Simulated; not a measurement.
# TiO2: a jump of Li, part 3 of 3

Aim: the barrier when interstitial Li hops to an equivalent place in TiO2, in a supercell of 36 host sites with charge +1. The ends are relaxed and joined by a climbing-image nudged elastic band.

DFT PBEsol, scalar-relativistic, plane waves, PAW. The steps go on from the part before.

### Step 8. What the band shows

Images 0 and 6 are the ends. Energies count from image 0; the path length is the program's own measure over all atoms.

```tsv
image	path (Å)	energy (eV)	Li37 x y z (Å)	band force (eV/Å)
0	0.000	0.0000	-4.59 -2.30 -7.46	-
1	0.267	0.0036	-4.59 -2.30 -7.67	0.031
2	0.535	0.0090	-4.59 -2.30 -7.88	0.036
3*	0.801	0.0111	-4.59 -2.30 -8.08	0.025
4	1.066	0.0089	-4.59 -2.30 -8.28	0.032
5	1.333	0.0036	-4.59 -2.30 -8.49	0.032
6	1.600	0.0000	-4.59 -2.30 -8.71	-
```

The star marks the climbing image.

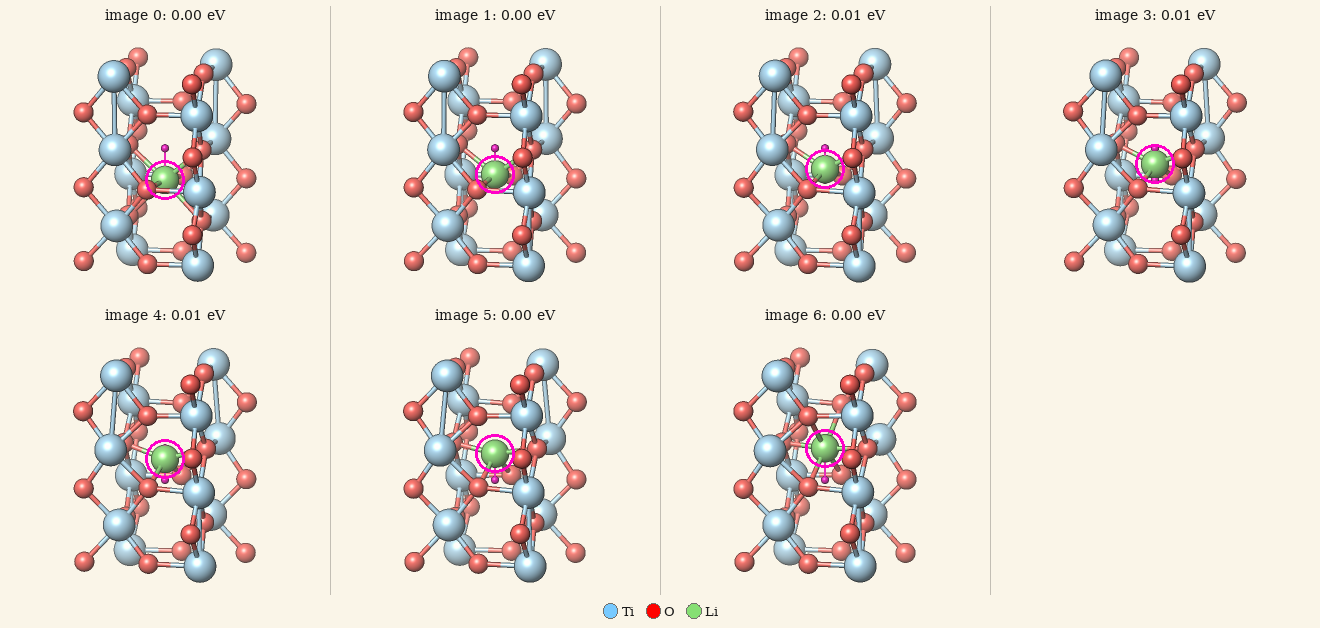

Snapshots along the band, viewed slightly off an axis. Ringed: Li37. The magenta line is the track of the ringed atom over the whole band, with dots at its ends. Each atom of the cell is drawn once, at one copy chosen for all pictures, so bonds across the cell's faces may be missing; the others are paled. Sticks join atoms closer than a bonding distance in each image.

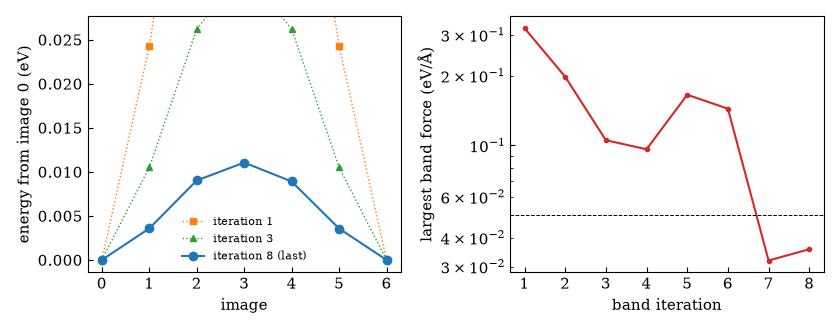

Left: energy of each image for early iterations and the last one (lines only join the points; early values far above the last band run off the scale). Right: the largest band force by iteration, with the threshold dashed.

How the highest energy settled:

```tsv
iteration	highest image above image 0 (eV)	largest band force (eV/Å)
1	0.0727	0.321
2	0.0488	0.198
3	0.0330	0.105
4	0.0214	0.096
5	0.0160	0.165
6	0.0172	0.144
7	0.0116	0.032
8	0.0111	0.036
```

Positions (Å) of images 0, 3, 6:

```xyz
37
Lattice="-4.591 -4.591 0.000 -4.591 4.591 0.000 0.000 0.000 -8.817" Properties=species:S:1:pos:R:3 pbc="T T T" image=0 dE=0.0000
Ti   -2.256    2.299   -5.857
Ti   -2.412    2.332   -2.951
Ti   -2.324    2.282   -8.859
Ti   -2.335   -2.300   -5.857
Ti   -2.180   -2.334   -2.951
Ti   -2.266   -2.280   -8.858
Ti   -4.550   -0.069   -4.399
Ti   -4.563   -0.116   -1.466
Ti   -4.663    0.222   -7.336
Ti   -0.042    0.067   -4.399
Ti   -0.028    0.116   -1.466
Ti    0.072   -0.221   -7.336
O    -6.006   -1.399   -4.398
O    -6.013   -1.400   -1.478
O    -6.095   -1.311   -7.352
O    -1.428   -1.350   -4.422
O    -1.422   -1.347   -1.468
O    -1.387   -1.407   -7.346
O    -0.821    0.967   -5.958
O    -0.893    0.930   -2.940
O    -0.827    0.974   -8.744
O    -5.465    0.936   -5.818
O    -5.456    0.888   -2.942
O    -5.455    0.935   -8.877
O    -3.726    3.702   -2.942
O    -3.728    3.657   -0.060
O    -3.718    3.655   -5.819
O    -3.699   -0.930   -2.940
O    -3.764   -0.974    0.073
O    -3.771   -0.968   -5.958
O    -3.163    1.350   -4.422
O    -3.169    1.347   -1.468
O    -3.204    1.407   -7.346
O    -3.177   -3.193   -4.398
O    -3.170   -3.191   -1.477
O    -3.087   -3.281   -7.352
Li   -4.591   -2.295   -7.458
37
Lattice="-4.591 -4.591 0.000 -4.591 4.591 0.000 0.000 0.000 -8.817" Properties=species:S:1:pos:R:3 pbc="T T T" image=3 dE=0.0111
Ti   -2.159    2.310   -5.886
Ti   -2.338    2.355   -2.972
Ti   -2.466    2.238   -8.873
Ti   -2.432   -2.310   -5.886
Ti   -2.253   -2.356   -2.972
Ti   -2.125   -2.238   -8.873
Ti   -4.531    0.042   -4.376
Ti   -4.577   -0.136   -1.462
Ti   -4.649    0.170   -7.292
Ti   -0.060   -0.043   -4.376
Ti   -0.015    0.136   -1.462
Ti    0.058   -0.170   -7.292
O    -5.971   -1.402   -4.406
O    -5.992   -1.427   -1.434
O    -5.997   -1.374   -7.377
O    -1.420   -1.394   -4.414
O    -1.383   -1.377   -1.511
O    -1.374   -1.432   -7.318
O    -0.869    0.895   -5.914
O    -0.893    0.916   -2.942
O    -0.922    0.890   -8.788
O    -5.510    0.912   -5.836
O    -5.493    0.875   -2.934
O    -5.455    0.922   -8.847
O    -3.689    3.716   -2.934
O    -3.728    3.670   -0.030
O    -3.672    3.679   -5.836
O    -3.698   -0.916   -2.942
O    -3.669   -0.890    0.029
O    -3.722   -0.895   -5.914
O    -3.171    1.394   -4.414
O    -3.208    1.377   -1.511
O    -3.217    1.432   -7.318
O    -3.211   -3.189   -4.406
O    -3.190   -3.165   -1.434
O    -3.186   -3.218   -7.377
Li   -4.591   -2.296   -8.083
37
Lattice="-4.591 -4.591 0.000 -4.591 4.591 0.000 0.000 0.000 -8.817" Properties=species:S:1:pos:R:3 pbc="T T T" image=6 dE=0.0000
Ti   -2.180    2.323   -5.881
Ti   -2.226    2.337   -2.948
Ti   -2.518    2.224   -8.828
Ti   -2.412   -2.324   -5.882
Ti   -2.363   -2.337   -2.948
Ti   -2.074   -2.224   -8.828
Ti   -4.553    0.116   -4.397
Ti   -4.587   -0.040   -1.491
Ti   -4.607    0.029   -7.306
Ti   -0.036   -0.117   -4.397
Ti   -0.003    0.040   -1.490
Ti    0.014   -0.029   -7.306
O    -5.957   -1.403   -4.407
O    -5.919   -1.475   -1.390
O    -5.913   -1.469   -7.420
O    -1.407   -1.431   -4.406
O    -1.360   -1.422   -1.529
O    -1.361   -1.432   -7.288
O    -0.896    0.874   -5.870
O    -0.897    0.881   -2.949
O    -0.985    0.791   -8.813
O    -5.539    0.874   -5.880
O    -5.537    0.867   -2.926
O    -5.480    0.909   -8.819
O    -3.645    3.724   -2.925
O    -3.703    3.683   -0.001
O    -3.643    3.717   -5.880
O    -3.694   -0.881   -2.949
O    -3.606   -0.791    0.004
O    -3.695   -0.874   -5.870
O    -3.184    1.431   -4.406
O    -3.231    1.422   -1.529
O    -3.230    1.432   -7.288
O    -3.226   -3.188   -4.407
O    -3.263   -3.116   -1.390
O    -3.270   -3.122   -7.421
Li   -4.591   -2.295   -8.707
```

### Step 9. Results

What follows sums up all 3 parts. Changes of volume or cell count from the first structure of part 1.

| quantity | value |
| --- | --- |
| relaxed cell | a = 4.591 Å, b = 4.591 Å, c = 2.939 Å, α = 90.00°, β = 90.00°, γ = 90.00° |
| space group (0.01 Å) | P4_2/mnm (No. 136) |
| volume | 10.33 Å³/atom |
| formation energy (elements from runs with the same settings, not shown) | -3.11 eV/atom |
| barrier forwards | 0.011 eV |
| barrier backwards | 0.011 eV |
| second end relative to first | 0.000 eV |
| highest image | 3 of 0 to 6, climbing |
| band iterations | 8 |
| neighbours of Li at the start; at the top | 2 O at 1.80 Å, 2 O at 2.02 Å, 1 O at 2.16 Å, 1 O at 2.17 Å, 2 Ti at 2.52 Å; 4 O at 1.82 Å, 4 Ti at 2.59 Å |

What this shows: Relaxation lowered the volume by 1.1 %. Measured lattice constant a of TiO2: 4.592 Å (300 K; powder; quoted in “Phonon quarticity induced by changes in phonon-tracked hybridization during lattice expansion and its stabilization of rutile TiO2”, 2015, arxiv:1502.04667). This calculation gives 4.591 Å (0.0 %). 3 values of this kind are on record in papers (4.592 to 4.594 Å); this one was drawn at random among those near their median. Measured lattice constant c of TiO2: 2.958 Å (300 K; powder; quoted in “Phonon quarticity induced by changes in phonon-tracked hybridization during lattice expansion and its stabilization of rutile TiO2”, 2015, arxiv:1502.04667). This calculation gives 2.939 Å (-0.6 %). 2 values of this kind are on record in papers (2.958 to 2.959 Å); this one was drawn at random among those near their median. That is the cell relaxed with PBEsol, without thermal expansion or zero-point motion. The top lies 0.011 eV above the first end, or 0.4 kT at room temperature. Both ends agree in energy to 1 meV. The input switches the test of curvatures off, so the top was not shown to be a first-order saddle. The small cell leaves errors of about a tenth of an eV.

Wall-clock times: PBEsol single point (6 atoms), 0.44 s; PBEsol cell relaxation (6 atoms), 7.9 s; PBEsol relaxation (37 atoms), 55 s; PBEsol path search (37 atoms), 3.2 min. They ran on 8 threads of Intel Xeon Platinum 8488C (Sapphire Rapids). Launch command: `dft run input.yaml --threads 8 --pin off --max-ram 20480MiB --backend cpu --events-out ev --progress --plain --runs-dir out`. This isn't a like-for-like benchmark. The machines were shared, so the times are rough. The program was a development build.
